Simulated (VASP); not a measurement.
# Counting the atoms in a cell of TaC

Tantalcarbide (TaC) (space group Fm3̄m, No. 225), a = 4.456 Å. This is the relaxed structure, by vdW-DF in VASP.

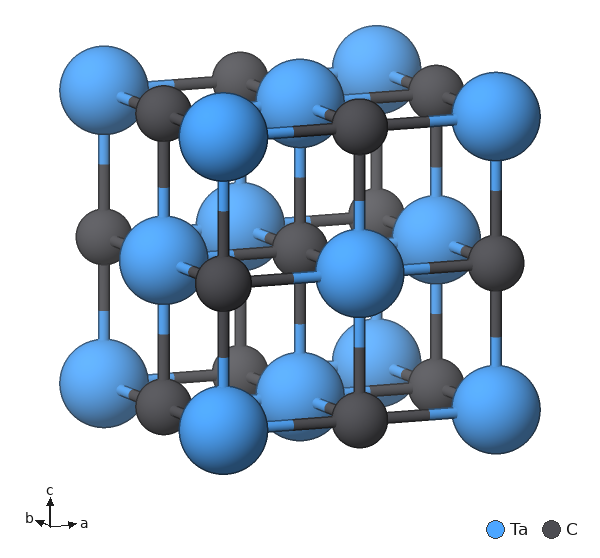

The picture shows more atoms than one cell owns: a corner is shared by eight cells, an edge by four and a face by two. That gives:

| element | place | drawn | share of each | atoms |
| --- | --- | --- | --- | --- |
| Ta | at a corner | 8 | 1/8 | 1 |
| Ta | on a face | 6 | 1/2 | 3 |
| C | on an edge | 12 | 1/4 | 3 |
| C | inside | 1 | 1 | 1 |

So the cell holds 4 Ta and 4 C, which is four formula units of TaC.

Its volume is 88.45 Å³ and the atoms in it weigh 771.84 u, so the density is 771.84 × 1.6605 / 88.45 = 14.49 g/cm³.

Measured cost: 70 s on 8 MPI ranks of Intel Xeon 6975P-C (Granite Rapids), shared host (VASP, cell relaxation, vdW-DF-cx, TaC, 2 atoms, k-mesh 18×18×18, cutoff 520 eV).
